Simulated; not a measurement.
## SrMn2As2: parallel and opposed starts

Wanted: the moments of SrMn2As2 and the energy of each order that was tried.

Method: LDA; plane-wave spin-polarised DFT, collinear, default PAW files, self-consistent single point.

**What experiment says.**

For SrMn2As2, trigonal CaAl2Si2-type (companion study), “Antiferromagnetism in trigonal SrMn2As2 and CaMn2As2 single crystals” (2016, arxiv:1605.02052) quotes earlier work: moment (ordered moment per Mn, collinear AFM in ab plane) 3.6 μB [quoted from a companion neutron diffraction study].

Report form: the programs' logs are mostly left out.

In doubt: couplings from runs with rigid moments are approximate, which bears on exchange couplings and what follows from them.

### 1. The structure

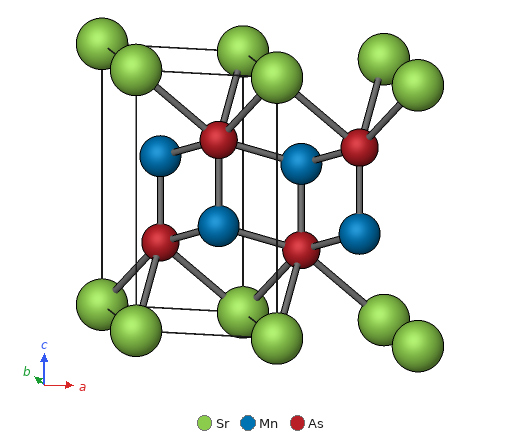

Start, viewed slightly off an axis; strontium green, manganese blue, arsenic red. 2×1×1 cells are drawn. Bonds to atoms that aren't drawn are left out. Some periodic images of atoms are drawn too.

Structure file:

```cif
data_structure
_symmetry_space_group_name_H-M 'P-3m1'
_symmetry_Int_Tables_number 164
_cell_length_a 4.0763
_cell_length_b 4.0763
_cell_length_c 7.3515
_cell_angle_alpha 90.000
_cell_angle_beta 90.000
_cell_angle_gamma 120.000
_cell_volume 105.79
loop_
_atom_site_label
_atom_site_type_symbol
_atom_site_symmetry_multiplicity
_atom_site_Wyckoff_symbol
_atom_site_fract_x
_atom_site_fract_y
_atom_site_fract_z
_atom_site_occupancy
Sr1 Sr 1 a 0.00000 0.00000 0.00000 1
Mn1 Mn 2 d 0.66667 0.33333 0.38768 1
As1 As 2 d 0.66667 0.33333 0.71796 1
```

### 2. Run 1 (ferro ++)

The density is converged from the given moments; the state reached depends on that start.

All moments start parallel, the simplest order.

The input, input.yaml:

```yaml
crystal:
  lattice:
    - [4.0763099881, 0.0, 0.0]
    - [-2.0381549941, 3.5301880034, 0.0]
    - [0.0, 0.0, 7.351467]
  atoms:
    - { symbol: Sr, position: [0.0, 0.0, 0.0] }
    - { symbol: Mn, position: [0.66666667, 0.33333333, 0.387683], spin: 3.5 }
    - { symbol: Mn, position: [0.33333333, 0.66666667, 0.612317], spin: 3.5 }
    - { symbol: As, position: [0.66666667, 0.33333333, 0.717957] }
    - { symbol: As, position: [0.33333333, 0.66666667, 0.282043] }
magnetization:
  spin_polarized: true
kpoints:
  mp_grid: { grid: [12, 12, 6] }
hamiltonian:
  xc: lda
scf:
  occupations: { method: fermi_dirac, width: 0.15 }
  lower_state_search: "off"
checkpoint:
  write: ground.run
  compress: false
  write_wavefunctions: false
  write_every: 100000
output:
  write_density: true
  write_potential: true
  elf: true
  volumetric_format: npy
```

The run is started by

```console
$ dft run input.yaml --threads 4 --pin off --max-ram 8192MiB --backend cpu --events-out ev --progress --plain --runs-dir out
```

The job ended after 24 s (4 threads of Arm Neoverse V1, shared host; peak memory 0.91 GiB).

Site moment by atom:

| atom | site moment (μB) |
| --- | --- |
| Sr1 | 0.00 |
| Mn2 | 2.56 |
| Mn3 | 2.56 |
| As4 | -0.08 |
| As5 | -0.08 |

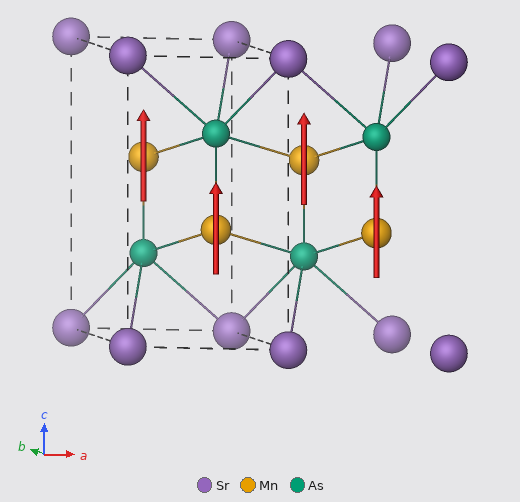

Site moment as arrows, the longest 2.56 μB. Up and down stand for the sign. Arrows give size and sign along the axis of quantisation, drawn up and down the page. Bonds to atoms that aren't drawn are left out. 2×1×1 cells are drawn. Some periodic images of atoms are drawn too.

The run ends ferromagnetic, with moments up to 2.56 μB.

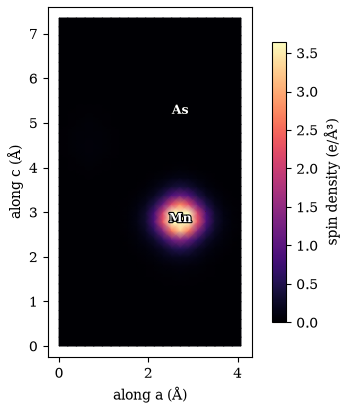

Spin density in the ac plane at fractional y = 0.333, with atoms of Mn and As within 0.2 Å of it.

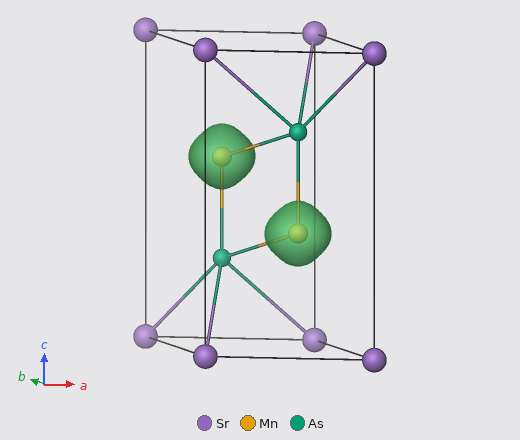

Surface of spin density = 0.3 e/Å³, which holds about 70 % of the integral of its size. Bonds to atoms that aren't drawn are left out.

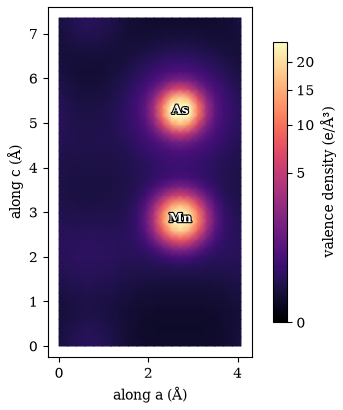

Valence density in the ac plane at fractional y = 0.333, with atoms of Mn and As within 0.2 Å of it. It is the smooth field of the valence electrons, not physical close to the nuclei. The colour scale is stretched toward low values.

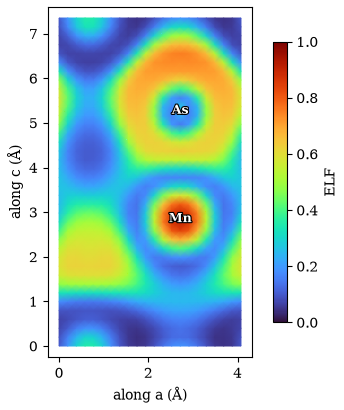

ELF in the ac plane at fractional y = 0.333, with atoms of Mn and As within 0.2 Å of it. It is the smooth field of the valence electrons, not physical close to the nuclei.

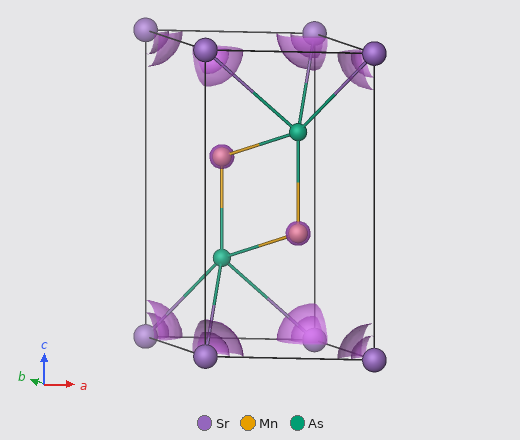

Surface of ELF = 0.82. Bonds to atoms that aren't drawn are left out.

### 3. Start 2: antiferro +−

Now an order with opposed moments, at the same cutoff and smearing.

input.yaml, the sections that differ from step 2:

```yaml
crystal:
  lattice:
    - [4.0763099881, 0.0, 0.0]
    - [-2.0381549941, 3.5301880034, 0.0]
    - [0.0, 0.0, 7.351467]
  atoms:
    - { symbol: Sr, position: [0.0, 0.0, 0.0] }
    - { symbol: Mn, position: [0.66666667, 0.33333333, 0.387683], spin: 3.5 }
    - { symbol: Mn, position: [0.33333333, 0.66666667, 0.612317], spin: -3.5 }
    - { symbol: As, position: [0.66666667, 0.33333333, 0.717957] }
    - { symbol: As, position: [0.33333333, 0.66666667, 0.282043] }
# magnetization, kpoints, hamiltonian, scf, checkpoint: as in step 2
# output: removed
```

Run time: 39 s. Hardware: 4 threads; peak memory 0.92 GiB; 2.4 min of CPU time.

Site moment by atom:

| atom | site moment (μB) |
| --- | --- |
| Sr1 | 0.00 |
| Mn2 | 3.07 |
| Mn3 | -3.07 |
| As4 | 0.02 |
| As5 | -0.02 |

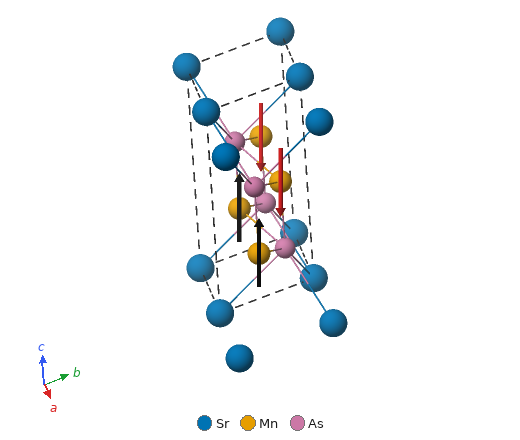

Site moment as arrows, the longest 3.07 μB. Up and down stand for the sign. Arrows give size and sign along the axis of quantisation, drawn up and down the page. The two directions have two colours. Bonds to atoms that aren't drawn are left out. 2×1×1 cells are drawn. Some periodic images of atoms are drawn too.

The run ends antiferromagnetic, with moments up to 3.07 μB, 69.4 meV an atom below the first run in free energy.

### 4. Run 3 (antiferro q=(0,1/2,0) +−−+)

Wavevectors q are in fractions of the reciprocal vectors of the first cell as typed.

This order needs a doubled cell of 10 atoms.

input.yaml, the sections that differ from step 3:

```yaml
crystal:
  lattice:
    - [4.0763099881, 0.0, 0.0]
    - [-4.0763099882, 7.0603760068, 0.0]
    - [0.0, 0.0, 7.351467]
  atoms:
    - { symbol: Sr, position: [0.0, 0.0, 0.0] }
    - { symbol: Sr, position: [0.0, 0.5, 0.0] }
    - { symbol: Mn, position: [0.66666667, 0.166666665, 0.387683], spin: 3.5 }
    - { symbol: Mn, position: [0.66666667, 0.666666665, 0.387683], spin: -3.5 }
    - { symbol: Mn, position: [0.33333333, 0.333333335, 0.612317], spin: -3.5 }
    - { symbol: Mn, position: [0.33333333, 0.833333335, 0.612317], spin: 3.5 }
    - { symbol: As, position: [0.66666667, 0.166666665, 0.717957] }
    - { symbol: As, position: [0.66666667, 0.666666665, 0.717957] }
    - { symbol: As, position: [0.33333333, 0.333333335, 0.282043] }
    - { symbol: As, position: [0.33333333, 0.833333335, 0.282043] }
kpoints:
  mp_grid: { grid: [12, 6, 6] }
# magnetization, hamiltonian, scf, checkpoint: as in step 3
```

Wall time 56 s (4 threads); peak memory 2.8 GiB; 3.6 min of CPU time.

Site moment by atom:

| atom | site moment (μB) |
| --- | --- |
| Sr1 | 0.00 |
| Sr2 | 0.00 |
| Mn3 | 3.03 |
| Mn4 | -3.03 |
| Mn5 | -3.03 |
| Mn6 | 3.03 |
| As7 | 0.00 |
| As8 | 0.00 |
| As9 | 0.00 |
| As10 | 0.00 |

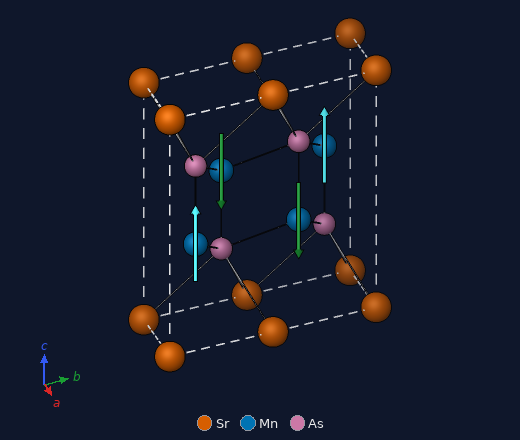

Site moment as arrows, the longest 3.03 μB. Up and down stand for the sign. Arrows give size and sign along the axis of quantisation, drawn up and down the page. The two directions have two colours. Bonds to atoms that aren't drawn are left out. Some periodic images of atoms are drawn too.

The run ends antiferromagnetic, with moments up to 3.03 μB, 38.0 meV an atom below the first run in free energy.

### 5. Start 4: antiferro q=(0,0,1/2) +−+−

A self-consistent run from these starting moments shows which magnetic state they lead to.

The cell is doubled to 10 atoms to hold this order.

This run holds the same structure in another cell (b 8.153 → 4.076 Å, c 7.351 → 14.703 Å).

input.yaml, the sections that differ from step 4:

```yaml
crystal:
  lattice:
    - [4.0763099881, 0.0, 0.0]
    - [-2.0381549941, 3.5301880034, 0.0]
    - [0.0, 0.0, 14.702934]
  atoms:
    - { symbol: Sr, position: [0.0, 0.0, 0.0] }
    - { symbol: Sr, position: [0.0, 0.0, 0.5] }
    - { symbol: Mn, position: [0.66666667, 0.33333333, 0.1938415], spin: 3.5 }
    - { symbol: Mn, position: [0.66666667, 0.33333333, 0.6938415], spin: -3.5 }
    - { symbol: Mn, position: [0.33333333, 0.66666667, 0.3061585], spin: 3.5 }
    - { symbol: Mn, position: [0.33333333, 0.66666667, 0.8061585], spin: -3.5 }
    - { symbol: As, position: [0.66666667, 0.33333333, 0.3589785] }
    - { symbol: As, position: [0.66666667, 0.33333333, 0.8589785] }
    - { symbol: As, position: [0.33333333, 0.66666667, 0.1410215] }
    - { symbol: As, position: [0.33333333, 0.66666667, 0.6410215] }
kpoints:
  mp_grid: { grid: [12, 12, 3] }
# magnetization, hamiltonian, scf, checkpoint: as in step 4
```

Elapsed: 21 s, on 4 threads; peak memory 1.5 GiB.

The run ends antiferromagnetic, with moments up to 2.59 μB, 5.66 meV an atom below the first run in free energy.

### 6. Run 5 (antiferro q=(0,1/2,1/2) +−−+)

This order needs a doubled cell of 10 atoms.

This run holds the same structure in another cell (b 4.076 → 8.153 Å, c 14.703 → 8.406 Å, α 90.0 → 61.0°, β 90.0 → 104.0°).

input.yaml, the sections that differ from step 5:

```yaml
crystal:
  lattice:
    - [4.0763099881, 0.0, 0.0]
    - [-4.0763099882, 7.0603760068, 0.0]
    - [-2.0381549941, 3.5301880034, 7.351467]
  atoms:
    - { symbol: Sr, position: [0.0, 0.0, 0.0] }
    - { symbol: Sr, position: [0.0, 0.5, 0.0] }
    - { symbol: Mn, position: [0.66666667, 0.972825165, 0.387683], spin: 3.5 }
    - { symbol: Mn, position: [0.66666667, 0.472825165, 0.387683], spin: -3.5 }
    - { symbol: Mn, position: [0.33333333, 0.027174835, 0.612317], spin: -3.5 }
    - { symbol: Mn, position: [0.33333333, 0.527174835, 0.612317], spin: 3.5 }
    - { symbol: As, position: [0.66666667, 0.807688165, 0.717957] }
    - { symbol: As, position: [0.66666667, 0.307688165, 0.717957] }
    - { symbol: As, position: [0.33333333, 0.192311835, 0.282043] }
    - { symbol: As, position: [0.33333333, 0.692311835, 0.282043] }
kpoints:
  mp_grid: { grid: [12, 12, 12] }
# magnetization, hamiltonian, scf, checkpoint: as in step 5
```

The job ended after 3.8 min (4 threads; peak memory 6.9 GiB; 14 min of CPU time).

The run ends antiferromagnetic, with moments up to 3.04 μB, 39.4 meV an atom below the first run in free energy.

### 7. Run 6 (antiferro q=(0,0,1/2) +−−+)

This order needs a doubled cell of 10 atoms.

input.yaml, the sections that differ from step 6:

```yaml
crystal:
  lattice:
    - [4.0763099881, 0.0, 0.0]
    - [-2.0381549941, 3.5301880034, 0.0]
    - [0.0, 0.0, 14.702934]
  atoms:
    - { symbol: Sr, position: [0.0, 0.0, 0.0] }
    - { symbol: Sr, position: [0.0, 0.0, 0.5] }
    - { symbol: Mn, position: [0.66666667, 0.33333333, 0.1938415], spin: 3.5 }
    - { symbol: Mn, position: [0.66666667, 0.33333333, 0.6938415], spin: -3.5 }
    - { symbol: Mn, position: [0.33333333, 0.66666667, 0.3061585], spin: -3.5 }
    - { symbol: Mn, position: [0.33333333, 0.66666667, 0.8061585], spin: 3.5 }
    - { symbol: As, position: [0.66666667, 0.33333333, 0.3589785] }
    - { symbol: As, position: [0.66666667, 0.33333333, 0.8589785] }
    - { symbol: As, position: [0.33333333, 0.66666667, 0.1410215] }
    - { symbol: As, position: [0.33333333, 0.66666667, 0.6410215] }
kpoints:
  mp_grid: { grid: [12, 12, 3] }
# magnetization, hamiltonian, scf, checkpoint: as in step 6
```

Run time: 21 s. Hardware: 4 threads; peak memory 1.5 GiB; 76 s of CPU time.

The run ends antiferromagnetic, with moments up to 3.07 μB, 65.7 meV an atom below the first run in free energy.

### 8. The states side by side

Lowest of the starts tried; no proof of the ground state. Ranking, by row:

| typed order | final state | order kept | energy over the lowest (meV an atom) | energy (meV a magnetic atom) | largest moment (μB) | net moment (μB a cell) | atoms |
| --- | --- | --- | --- | --- | --- | --- | --- |
| antiferro +- | antiferromagnetic | yes | 0 | 0 | 3.071 | 0 | 5 |
| antiferro q=(0,0,1/2) +--+ | antiferromagnetic | yes | 3.726 | 9.314 | 3.075 | 0 | 10 |
| antiferro q=(0,1/2,1/2) +--+ | antiferromagnetic | yes | 29.99 | 74.98 | 3.037 | 0 | 10 |
| antiferro q=(0,1/2,0) +--+ | antiferromagnetic | yes | 31.41 | 78.54 | 3.028 | 0 | 10 |
| antiferro q=(0,0,1/2) +-+- | antiferromagnetic | yes | 63.77 | 159.4 | 2.587 | 0 | 10 |
| ferro ++ | ferromagnetic | yes | 69.43 | 173.6 | 2.562 | 5.416 | 5 |

### 9. Against a Heisenberg model

Couplings from a run on the lowest state (rigid moments), the nearest shells, then any above a tenth of the largest J:

| pair | distance (Å) | mean J (meV) | range within the shell (meV) |
| --- | --- | --- | --- |
| Mn–Mn | 2.88 | -33.8 | 0 |
| Mn–Mn | 4.08 | -3.66 | 0 |
| Mn–Mn | 4.99 | 0.146 | 0 |
| Mn–Mn | 6.17 | -0.496 | 0 |
| Mn–Mn | 6.44 | 0.321 | 0 |
| Mn–Mn | 7.06 | -0.115 | 0 |
| Mn–Mn | 7.35 | -0.257 | 0 |
| Mn–Mn | 7.39 | -0.799 | 0 |

With E = −Σ J e·e over ordered pairs, summed pair by pair out to 11.74 Å, the orders cost (meV a magnetic atom):

| typed order | self-consistent | from the couplings |
| --- | --- | --- |
| antiferro +- | 0.0 | 0.0 |
| antiferro q=(0,0,1/2) +--+ | 9.3 | 8.7 |
| antiferro q=(0,1/2,1/2) +--+ | 75.0 | 38.6 |
| antiferro q=(0,1/2,0) +--+ | 78.5 | 41.2 |
| antiferro q=(0,0,1/2) +-+- | 159.4 | 194.6 |
| ferro ++ | 173.6 | 204.9 |

### 10. Summary of results

- lowest state found: antiferromagnetic (typed antiferro +−)
- largest site moment in that state: 3.07 μB
- net moment a cell in that state: 0 μB
- next state: antiferromagnetic, 9.31 meV a magnetic atom higher

**Reading.** Of the runs that finished, the antiferromagnetic state from the start «antiferro +−» lies lowest, with moments up to 3.07 μB, 9.3 meV a magnetic atom below the next, another antiferromagnetic state. The couplings rank the orders as the self-consistent runs do; the largest miss is 37.3 meV, on an order at 78.5 meV.

Caveats: The k meshes of the cells are not all equivalent, which blurs small differences. Only free energies at a smearing of 0.15 eV are compared; with states at the Fermi level the differences shift at zero width. Only 6 distinct end states were reached, which is no proof of the ground state: further patterns and wavevectors are not in the ranking. Computed site moments are spin alone, inside a sphere; measured ones hold the orbital part as well. The cell is a computed entry of a database, at its computed volume; whether it is the phase that this substance takes at low temperature was not checked, so the results belong to this structure alone. The program's own search for lower states was off in the run that this rests on.

Comparison with the measured values:

```
        quantity  measured             LDA
moment (Mn) (μB)       3.6  3.07 (-14.7 %)
```

Measured values from arxiv:1605.02052 (2016).

**Verdict.** The moment is off by -14.7 %. No cell relaxation is part of this session.

[Logs and program files are shortened in this print: banners, set-up blocks, solver, clock and traceback lines can be left out without a mark of their own.]

[Logs are printed without paths, hosts, clocks, repeated set-up lines and the standing remarks that a program may print on its own settings, such as how far it seeks lower states.]

[Hosts, paths, dates, database ids (printed as entryN), source tags and the programs' standing remarks are cut or masked in the printed files.]

[Where a cell is said to come from a database of computed structures, the database is the Materials Project.]
